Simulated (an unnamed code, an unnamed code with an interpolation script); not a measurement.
# G0W0 band structure of PbS (Pnma)

Aim: the G0W0 bands of PbS (Pnma) along the symmetry lines, with the gap off the mesh.

Calculated with the unnamed code; LDA, Wannier functions and G0W0, plane waves, PAW.

## (1) Set-up

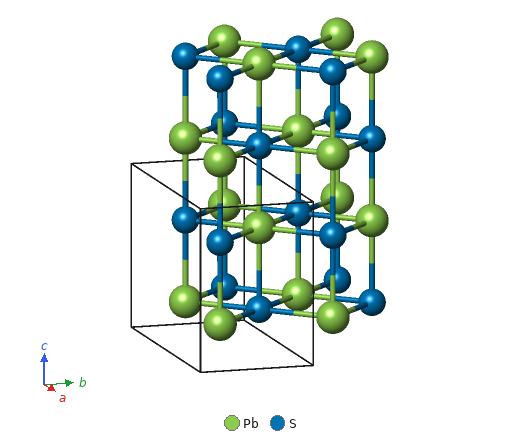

Start, viewed slightly off an axis; lead green, sulfur blue. 1×2×2 cells are drawn.

The cell and positions are those that the Materials Project relaxed with its own functionals (PBE, PBE+U or r2SCAN), kept fixed. Spin-orbit coupling is left out unless a step names it. The default PAW set here is soft_2. Its files were made with PBE.

## (2) LDA bands

The cheap functional maps the bands first; the places of the edges decide which points the dearer methods must see.

This step: DFT, LDA, plane waves, PAW.

The input, input.yaml:

```yaml
crystal:
  lattice:
    - [8.43319393, 0.0, 0.0]
    - [0.0, 4.23050716, 0.0]
    - [0.0, 0.0, 5.9824948]
  atoms:
    - { symbol: Pb, position: [0.12376494, 0.75, 0.75008876] }
    - { symbol: Pb, position: [0.62376494, 0.75, 0.74991124] }
    - { symbol: Pb, position: [0.87623506, 0.25, 0.24991124] }
    - { symbol: Pb, position: [0.37623506, 0.25, 0.25008876] }
    - { symbol: S, position: [0.87475634, 0.25, 0.75094903] }
    - { symbol: S, position: [0.37475634, 0.25, 0.74905097] }
    - { symbol: S, position: [0.12524366, 0.75, 0.24905097] }
    - { symbol: S, position: [0.62524366, 0.75, 0.25094903] }
kpoints:
  mp_grid: { grid: [2, 4, 4] }
  band_path:
    path:
      - [[0.0, 0.0, 0.0], [0.5, 0.0, 0.0], [0.5, 0.5, 0.0], [0.0, 0.5, 0.0], [0.0, 0.0, 0.0], [0.0, 0.0, 0.5], [0.5, 0.0, 0.5], [0.5, 0.5, 0.5], [0.0, 0.5, 0.5], [0.0, 0.0, 0.5]]
      - [[0.5, 0.0, 0.0], [0.5, 0.0, 0.5]]
      - [[0.0, 0.5, 0.0], [0.0, 0.5, 0.5]]
      - [[0.5, 0.5, 0.0], [0.5, 0.5, 0.5]]
    npoints: 10
hamiltonian:
  xc: lda
scf:
  occupations: { method: fermi_dirac, width: 0.02 }
  n_extra_bands: 113
output:
  eigenvalues: true
  fatbands: true
```

Command:

```bash
> dft run input.yaml --threads 16 --pin off --max-ram 64512MiB --backend cuda --events-out ev --progress --plain --runs-dir out --devices 1 --max-vram 78GiB
```

Numbers of over 12 decimals in the logs are rounded to 6 here.

The program printed:

```text
scf.n_extra_bands = 113 over 40 filled bands (N_el = 80.0): the run solves 153 bands
GPUs: using 1 of 1 available (devices: 1).
Engine: dft, aarch64-unknown-linux-gnu
Pseudopotentials: kind: paw
Pseudopotential: Pb, paw, valence charge 14, recommended cutoff 420 eV (normal), Pb.paw
Pseudopotential: S, paw, valence charge 6, recommended cutoff 420 eV (normal), S.paw
Functional definition: SPW92
  exchange = slater_x
  correlation = pw_c
concurrent solve slots: 9 of 16 are kept, ahead of what memory takes: no pass of the eigensolver takes more rounds on 9
device memory: the entry about to start is reckoned to put 11.0 GiB on a device that reports 182.5 GiB free (of which the cap on the GPU budget leaves the run 78.0 GiB)
GPU FFT provider: cuFFT
GPU libraries: cuBLAS 13.8.1, cuFFT 12.4.0, cuSOLVER 12.3.2
GPU matrix products: emulated (plane waves: as basis.precision tells), large ones in fixed point in workspaces of 1.00 GiB
Crystal: 8 atoms, lattice volume = 213.436 Å³
Basis set: ecut = 420 eV, 4169 PW (Γ)
Bands: 153, of which v1, the nominal top of the filled ones, is band 40 counted from 1 (39 counted from 0)
Symmetry: 8 space group operations
Space group: Pnma (ITA 62), of the structure as read, at distance tolerance 6.0e-5 Å
k-points: 18 of 32
Non-local potential: Pb, projectors of the file, l = 0: 2, l = 1: 2, l = 2: 2, l = 3: 2
Non-local potential: S, projectors of the file, l = 0: 2, l = 1: 2, l = 2: 2
PAW form: soft (Blöchl's): semilocal exchange-correlation on the pseudo side does not see the compensation charge
PAW frozen core: Pb, regenerated for the run's functional, and the local potential with it (the file was generated under x = pbe(κ = 0.804, μ = 0.219515), c = pbe(β = 0.066725))
PAW frozen core: S, regenerated for the run's functional, and the local potential with it (the file was generated under x = pbe(κ = 0.804, μ = 0.219515), c = pbe(β = 0.066725))
PAW one-centre angular grid: Pb, 590 points (default); XC on 64 Gauss nodes
PAW one-centre angular grid: S, 110 points (default); XC on 64 Gauss nodes
Initial density: superposition of atomic densities (neutral atoms: chi_scale 0, normalization atom), corrected by the library's trained network
Initial wavefunctions: pseudopotential atomic-orbital guess
GPU buffer pool allocated for 72000 grid points (all kernels)
GPU transforms: local potential and band sums: pruned to the plane-wave sphere, on 60×30×40
Functional: x = slater, c = lda
SCF iter   1: F=—  HF=-49891.612638 eV  |F-HF|=—  |Δ(HF+E_count)|=         —  Δρ=5.35e-3  dr2=8.05e-2  ethr=1.77e-3  ⟨swp⟩=6.1  Hψ=14107  notcnv=0  defer=1089
preconditioner: auto → Resta (q_TF=auto, 2.317 Å⁻¹)  ε∞=1.6  [insulator: Δε(μ)=0.226 eV  Ē_g=29.185 eV  σ=0.020 eV  W_gap=0.99  n_scr=44 (ndim 8)  ℏωp=22.7 eV  f_vac=0.001  D(μ)=0.06/eV (n_scr^D=0)  ε∞_Penn≈1.6]
SCF iter   2: F=—  HF=-49891.591029 eV  |F-HF|=—  |Δ(HF+E_count)|=   2.16e-2  Δρ=2.97e-3  dr2=3.19e-2  ethr=1.01e-4  ⟨swp⟩=1.9  Hψ=3229  notcnv=0  defer=1774
SCF iter   3: F=—  HF=-49891.581889 eV  |F-HF|=—  |Δ(HF+E_count)|=   9.14e-3  Δρ=2.86e-4  dr2=1.05e-4  ethr=3.98e-5  ⟨swp⟩=2.0  Hψ=1128  notcnv=0  defer=1923
SCF iter   4: F=—  HF=-49891.581686 eV  |F-HF|=—  |Δ(HF+E_count)|=   2.02e-4  Δρ=6.27e-5  dr2=4.75e-6  ethr=1.31e-7  ⟨swp⟩=2.3  Hψ=1188  notcnv=0  defer=1923
SCF iter   5: F=—  HF=-49891.581727 eV  |F-HF|=—  |Δ(HF+E_count)|=   4.04e-5  Δρ=1.23e-5  dr2=6.14e-7  ethr=5.94e-9  ⟨swp⟩=2.6  Hψ=1528  notcnv=0  defer=1923
SCF iter   6: F=-49891.581726 eV  HF=-49891.581726 eV  |F-HF|=2.69e-10  |Δ(HF+E_count)|=   1.61e-7  Δρ=3.72e-6  dr2=1.84e-8  ethr=1.25e-10  ⟨swp⟩=16.3  Hψ=23158  notcnv=0
SCF 1 converged in 6 iterations: F = -49891.581726 eV  dr2 = 1.84e-8
[...]
device memory: the entry about to start is reckoned to put 14.6 GiB on a device that reports 182.5 GiB free (of which the cap on the GPU budget leaves the run 78.0 GiB)
NSCF: frozen V_eff on 124 k-points
SCF converged after 6 iterations
Free energy (F): -49891.581726 eV
Harris-Foulkes:  -49891.581726 eV  (|F-HF|=2.69e-10)
Internal energy: -49891.581683 eV  (E = F + TS)
E sigma→0 (E₀):  -49891.581705 eV
Entropy (-TS):   -0.000043 eV (-0.005 meV/atom)
Fermi energy:    7.896134 eV
--- Per-component energies (eV) ---
  E_band       = -264.969354
  E_kinetic    = 1573.095329
  E_local      = -4971.310173  (includes V_loc(G=0)·N_el)
  E_nonlocal   = 1534.138432
  E_hartree    = 1917.428003
  E_xc         = -1261.793095
  E_vxc        = -884.631859  (∫ρ·V_xc dr)
  E_paw        = -42675.297878  (= ΣΔE_a)
  E_vpaw       = -1351.116743  (= ΣTr[D̂ρ^β])
  E_aug_tail   = 0.000184  (compensation charges beyond the density's cutoff)
  E_ewald      = -6008.144421
  E_core_change = 0.301936  (= ΣΔE_core)
  E_smearing   = -0.000043  (= −TS)
  E_closure    = -0.000000  (closes the sum)
  Σ components = -49891.581726   (vs F -49891.581726, Δ=0.00e0)
--- Band table (eV; the first three rows and the last of 18) ---
  k-point 0: bands = [... 36 lower, 5.9971, 6.0118, 6.9654, 6.9903, 9.0950, 9.1032, 10.1071, 10.1101, ... 109 higher]
  k-point 1: bands = [... 36 lower, 6.0690, 6.4948, 7.1833, 7.2084, 8.6618, 8.6634, 9.8721, 9.8748, ... 109 higher]
  k-point 2: bands = [... 36 lower, 6.1346, 6.1346, 7.7368, 7.7368, 8.0414, 8.0414, 9.6530, 9.6530, ... 109 higher]
  k-point 17: bands = [... 36 lower, 6.8301, 6.8301, 6.8301, 6.8301, 9.2314, 9.2314, 9.2314, 9.2314, ... 109 higher]
```

It took 6.2 s on 1 × NVIDIA GB200 (shared by 2 runs) with 16 threads of Arm Neoverse V2, shared host; peak memory 1.2 GiB; 58 s of CPU time.

Numbers from this step:

- filled bands: 40
- gap: 0.2915 eV
- valence top at: T
- conduction bottom at: Z
- least direct gap: 0.3046 eV

The gap is indirect, with the least direct gap 0.013 eV higher.

## (3) Wannier functions (Pb:6p S:3p) on 4×8×8

Localised functions give a small Hamiltonian that interpolates between mesh points at no cost.

This step: maximally localised Wannier functions, LDA, plane waves, PAW.

input.yaml, the sections that differ from step 2:

```yaml
kpoints:
  mp_grid: { grid: [2, 4, 4] }
scf:
  occupations: { method: fixed }
  n_extra_bands: 113
output:
  wannier:
    kmesh: [4, 8, 8]
    projections: [{ species: Pb, l: p, shell: 6 }, { species: S, l: p, shell: 3 }]
    minimise: true
    write_hr: true
    seedname: w
    conv_tol: 1.0e-06
    max_iter: 20000
    stability_check: false
    disentanglement:
      window: [2.58, 14.26]
      frozen_window: [2.58, 10.94]
      conv_tol: 1.0e-08
# crystal, hamiltonian: as in step 2
```

The program printed:

```text
[...]
GPUs: using 1 of 1 available (devices: 1).
[...]
Crystal: 8 atoms, lattice volume = 213.436 Å³
Basis set: ecut = 420 eV, 4169 PW (Γ)
Bands: 153, of which v1, the nominal top of the filled ones, is band 40 counted from 1 (39 counted from 0)
Symmetry: 8 space group operations
[...]
k-points: 18 of 32
[...]
SCF iter   1: F=—  HF=-49891.613130 eV  |F-HF|=—  |Δ(HF+E_count)|=         —  Δρ=5.52e-3  dr2=8.92e-2  ethr=1.77e-3  ⟨swp⟩=4.7  Hψ=9318  notcnv=0  defer=1965
[...]
SCF iter   6: F=-49891.581721 eV  HF=-49891.581721 eV  |F-HF|=5.56e-9  |Δ(HF+E_count)|=   7.85e-8  Δρ=2.34e-6  dr2=8.45e-9  ethr=1.25e-10  ⟨swp⟩=17.9  Hψ=27377  notcnv=0
SCF 1 converged in 6 iterations: F = -49891.581721 eV  dr2 = 8.45e-9
[...]
NSCF: frozen V_eff on 18 k-points
the band table was solved once the SCF had ended and its energy, with any forces and stress, was formed, with the checks that follow a solve (10275 applications of the Hamiltonian). They found nothing against the state; the energy, forces and stress were not computed again (output.eigenvalues in the input reference)
[...]
the Wannier pass solved 79 of the 256 points of its mesh, and has the states at the others by symmetry: states obtained by the crystal's operations at points that were solved too leave a residual of 4.18e-13 eV (read by the count's bands and the next), within 1.11e-5 eV
SCF converged after 6 iterations
Free energy (F): -49891.581721 eV
[...]
k-point 2: bands = [... 36 lower, 6.1346, 6.1346, 7.7368, 7.7368, 8.0414, 8.0414, 9.6530, 9.6530, ... 19 higher]
  k-point 17: bands = [... 36 lower, 6.8301, 6.8301, 6.8301, 6.8301, 9.2315, 9.2315, 9.2315, 9.2315, ... 19 higher]
Wannier search: line search 1 of at most 20000: gauge-dependent spread (as the search counts it) 2.6038276 Å², largest recent change 8.5e-2 Å² against conv_tol 1.0e-6 Å², 0 stops escaped
WARN: <dir> 1704 periodic images of 1360 elements of H(R) lie 4.88e-4 to 1.95e-3 Å beyond their element's nearest image, near the 9.77e-4 Å window within which an element is shared among its images; whether they share it moves the interpolated H(k) by 1.2e-3 eV (Frobenius norm, root mean square over the Brillouin zone); at the model's own mesh points H(k) does not change
```

Wall time 11 s (1 × NVIDIA GB200 (shared by 2 runs) with 16 threads); peak memory 1.6 GiB.

Numbers from this step:

- gauge-invariant spread: 72.92 Å²
- diagonal spread: 4.36e-4 Å²
- off-diagonal spread: 2.447 Å²
- total spread: 75.37 Å²
- least projectability: 0.4197
- localisation steps: 35
- disentanglement steps: 47
- r.m.s. interpolation error: 0.001268 eV
- r.m.s. error near the gap: 0.001624 eV

Near the gap the model misses directly solved bands by 1.6 meV r.m.s. and by 17 meV at most in the window tested. This tests the starting bands, not the corrections carried with them.

Wannier functions, by row:

```tsv
function	x (Å)	y (Å)	z (Å)	spread (Å²)	nearest atom	distance (Å)
1	1.04	3.173	4.482	4.063	Pb1	0.006
2	1.043	3.173	4.488	4.053	Pb1	0.001
3	1.047	3.173	4.488	4.049	Pb1	0.003
4	5.256	3.173	4.491	4.063	Pb2	0.006
5	5.259	3.173	4.486	4.053	Pb2	0.001
6	5.263	3.173	4.486	4.049	Pb2	0.003
7	7.393	1.058	1.5	4.063	Pb3	0.006
8	7.39	1.058	1.494	4.053	Pb3	0.001
9	7.387	1.058	1.495	4.049	Pb3	0.003
10	3.177	1.058	1.491	4.063	Pb4	0.006
11	3.174	1.058	1.497	4.053	Pb4	0.001
12	3.17	1.058	1.497	4.049	Pb4	0.003
13	7.378	1.058	4.494	2.226	S5	0.002
14	7.378	1.058	4.493	2.224	S5	0.001
15	7.379	1.058	4.493	2.227	S5	0.002
16	3.161	1.058	4.48	2.226	S6	0.002
17	3.161	1.058	4.481	2.224	S6	0.001
18	3.162	1.058	4.481	2.227	S6	0.002
19	1.055	3.173	1.489	2.226	S7	0.002
20	1.055	3.173	1.49	2.224	S7	0.001
21	1.055	3.173	1.49	2.227	S7	0.002
22	5.272	3.173	1.503	2.226	S8	0.002
23	5.272	3.173	1.501	2.224	S8	0.001
24	5.271	3.173	1.501	2.227	S8	0.002
```

Frozen up to 3.19 eV; above it the model need not follow the bands. Electronic bands along the path, in eV, zero at the valence-band top:

```tsv
point	band 37	band 38	band 39	band 40	band 41	band 42	band 43	band 44
Γ	-1.75	-1.74	-0.78	-0.76	1.35	1.35	2.36	2.36
X	-1.71	-1.71	-1.13	-1.13	2.56	2.56	3.24	3.24
S	-2.09	-2.09	-2.09	-2.09	3.34	3.34	3.34	3.34
Y	-1.73	-1.73	-0.75	-0.75	1.38	1.38	2.39	2.39
Γ	-1.75	-1.74	-0.78	-0.76	1.35	1.35	2.36	2.36
Z	-1.62	-1.62	-0.01	-0.01	0.29	0.29	1.90	1.90
U	-1.06	-1.06	-1.04	-1.04	1.52	1.52	1.55	1.55
R	-0.92	-0.92	-0.92	-0.92	1.48	1.48	1.48	1.48
T	-0.93	-0.93	0.00	0.00	0.31	0.31	1.91	1.91
Z	-1.62	-1.62	-0.01	-0.01	0.29	0.29	1.90	1.90
jump to X	-1.71	-1.71	-1.13	-1.13	2.56	2.56	3.24	3.24
U	-1.06	-1.06	-1.04	-1.04	1.52	1.52	1.55	1.55
jump to Y	-1.73	-1.73	-0.75	-0.75	1.38	1.38	2.39	2.39
T	-0.93	-0.93	0.00	0.00	0.31	0.31	1.91	1.91
jump to S	-2.09	-2.09	-2.09	-2.09	3.34	3.34	3.34	3.34
R	-0.92	-0.92	-0.92	-0.92	1.48	1.48	1.48	1.48
```

The same for Kohn-Sham, solved directly:

```tsv
point	band 37	band 38	band 39	band 40	band 41	band 42	band 43	band 44
Γ	-1.75	-1.74	-0.78	-0.76	1.34	1.35	2.36	2.36
X	-1.71	-1.71	-1.13	-1.13	2.56	2.56	3.24	3.24
S	-2.09	-2.09	-2.09	-2.09	3.34	3.34	3.34	3.34
Y	-1.73	-1.73	-0.75	-0.75	1.38	1.38	2.39	2.39
Γ	-1.75	-1.74	-0.78	-0.76	1.34	1.35	2.36	2.36
Z	-1.62	-1.62	-0.01	-0.01	0.29	0.29	1.90	1.90
U	-1.06	-1.06	-1.04	-1.04	1.52	1.52	1.55	1.55
R	-0.92	-0.92	-0.92	-0.92	1.48	1.48	1.48	1.48
T	-0.93	-0.93	0.00	0.00	0.31	0.31	1.91	1.91
Z	-1.62	-1.62	-0.01	-0.01	0.29	0.29	1.90	1.90
X	-1.71	-1.71	-1.13	-1.13	2.56	2.56	3.24	3.24
U	-1.06	-1.06	-1.04	-1.04	1.52	1.52	1.55	1.55
Y	-1.73	-1.73	-0.75	-0.75	1.38	1.38	2.39	2.39
T	-0.93	-0.93	0.00	0.00	0.31	0.31	1.91	1.91
```

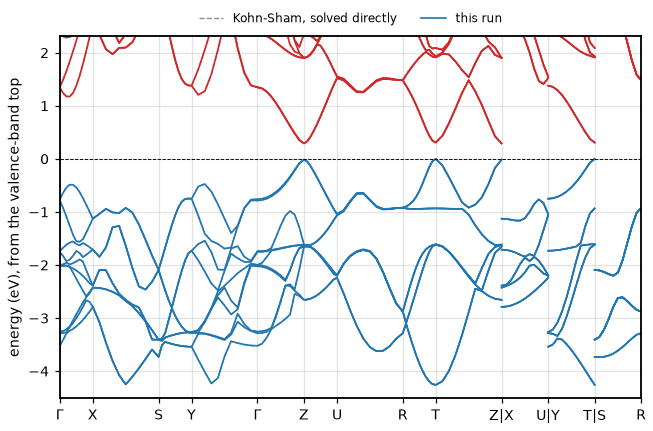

Electronic bands along the path; lines of filled and empty bands in two colours; dashed: Kohn-Sham, solved directly.

## (4) G0W0 at every point of the mesh: 2×4×4 mesh, 1474 empty bands, screening to 210 eV

Now the one-shot GW correction: screening in the RPA, then the self-energy of the levels asked for.

This step: G0W0 on LDA, plane waves, PAW.

input.yaml, the sections that differ from step 3:

```yaml
scf:
  occupations: { method: fixed }
gw:
  n_empty_bands: 1474
  ecut_chi: 210.0
  qp_bands: [v12, c8]
  screening: { model: contour_deformation }
# crystal, kpoints, hamiltonian: as in step 3
# output: removed
```

The program printed:

```text
GPUs: using 1 of 1 available (devices: 1).
[...]
Crystal: 8 atoms, lattice volume = 213.436 Å³
Basis set: ecut = 420 eV, 4169 PW (Γ)
Bands: 48, of which v1, the nominal top of the filled ones, is band 40 counted from 1 (39 counted from 0)
Symmetry: 8 space group operations
[...]
k-points: 18 of 32
[...]
SCF iter   1: F=—  HF=-49891.610253 eV  |F-HF|=—  |Δ(HF+E_count)|=         —  Δρ=5.64e-3  dr2=9.29e-2  ethr=1.77e-3  ⟨swp⟩=5.0  Hψ=3238  notcnv=0  defer=89
[...]
SCF iter   6: F=-49891.581721 eV  HF=-49891.581721 eV  |F-HF|=1.43e-9  |Δ(HF+E_count)|=   3.71e-7  Δρ=3.56e-6  dr2=2.92e-8  ethr=1.25e-10  ⟨swp⟩=11.1  Hψ=3675  notcnv=0
SCF 1 converged in 6 iterations: F = -49891.581721 eV  dr2 = 2.92e-8
[...]
G₀W₀ screening: q 1/18
[... further progress lines ...]
SCF converged after 6 iterations
Free energy (F): -49891.581721 eV
[...]
Internal energy: -49891.581721 eV  (E = F + TS)
E sigma→0 (E₀):  -49891.581721 eV
Fermi energy:    7.749998 eV
[...]
15    32      4.0196   -16.0227     2.7016   -13.0354  0.6598     3.7179     3.7339  root
    15    33      4.3431   -16.3950     2.8417   -13.2521  0.6566     4.0172     4.0419  root
    15    34      4.3431   -16.3950     2.8417   -13.2521  0.6566     4.0172     4.0419  root
    15    35      4.3431   -16.3950     2.8417   -13.2521  0.6566     4.0172     4.0419  root
    15    36      4.3431   -16.3950     2.8417   -13.2521  0.6566     4.0172     4.0419  root
    15    37      5.6588   -16.7966     1.9352   -14.5363  0.6853     5.3131     5.3337  root
    15    38      5.6588   -16.7966     1.9352   -14.5363  0.6853     5.3131     5.3337  root
    15    39      5.6588   -16.7966     1.9352   -14.5363  0.6853     5.3131     5.3337  root
    15    40      5.6588   -16.7966     1.9352   -14.5363  0.6853     5.3131     5.3337  root
    15    41     11.0885    -9.1574    -4.4433   -13.7870  0.7068    11.2796    11.2747  root
    15    42     11.0885    -9.1574    -4.4433   -13.7870  0.7068    11.2796    11.2747  root
    15    43     11.0885    -9.1574    -4.4433   -13.7870  0.7068    11.2796    11.2747  root
    15    44     11.0885    -9.1574    -4.4433   -13.7870  0.7068    11.2796    11.2747  root
    15    45     11.8535    -7.0263    -4.5866   -11.7267  0.7187    11.9686    11.9673  root
[...]
17    33      4.8730   -16.3279     2.3137   -13.7027  0.6700     4.5428     4.5616  root ?
    17    34      4.8730   -16.3279     2.3137   -13.7027  0.6700     4.5428     4.5616  root ?
    17    35      4.8730   -16.3279     2.3137   -13.7027  0.6700     4.5428     4.5616  root ?
    17    36      4.8730   -16.3279     2.3137   -13.7027  0.6700     4.5428     4.5616  root ?
[...]
17    44      9.2315    -8.4077    -3.8184   -12.4057  0.7381     9.4154     9.4111  root
    17    45     11.1073    -9.2969    -4.3669   -13.8547  0.7078    11.3032    11.2982  root
    17    46     11.1073    -9.2969    -4.3669   -13.8547  0.7078    11.3032    11.2982  root
    17    47     11.1073    -9.2969    -4.3669   -13.8547  0.7078    11.3032    11.2982  root
    17    48     11.1073    -9.2969    -4.3669   -13.8547  0.7078    11.3032    11.2982  root
```

Wall time 3.3 min (1 × NVIDIA GB200 (shared by 2 runs) with 16 threads); peak memory 5.6 GiB; 8.7 min of CPU time.

Numbers from this step:

- bands summed: 1514
- RPA ε∞ on this mesh (eigenvalues): 61.17, 62.15, 62.77
- plane waves in the screening matrix: 1445
- q-points in the mesh: 32
- G0W0 gap on the mesh: 0.7108 eV
- k of the valence top: 0, -0.5, -0.5
- k of the conduction bottom: 0, 0, -0.5
- starting gap on the mesh: 0.2914 eV
- Z at the valence top: 0.7147
- Z at the conduction bottom: 0.7453
- least direct G0W0 gap on the computed points: 0.7244 eV

The gap on the mesh goes from 0.29 eV to 0.71 eV, a correction of +0.42 eV. Between the two edge states, bare exchange in place of the xc potential would open the gap by 4.61 eV, and correlation takes back 4.19 eV.

[end of part 1 of 2]

[Paths, hosts, dates, memory and timing lines, banners, echoed tables and standing remarks are left out of the program output.]

[Logs are printed without paths, hosts, clocks, repeated set-up lines and the standing remarks that a program may print on its own settings, such as how far it seeks lower states.]

[Runs of the session that timed out or met a known fault of the program may be left out.]

[Hosts, paths, dates, database ids (printed as entryN), source tags and the programs' standing remarks are cut or masked in the printed files.]
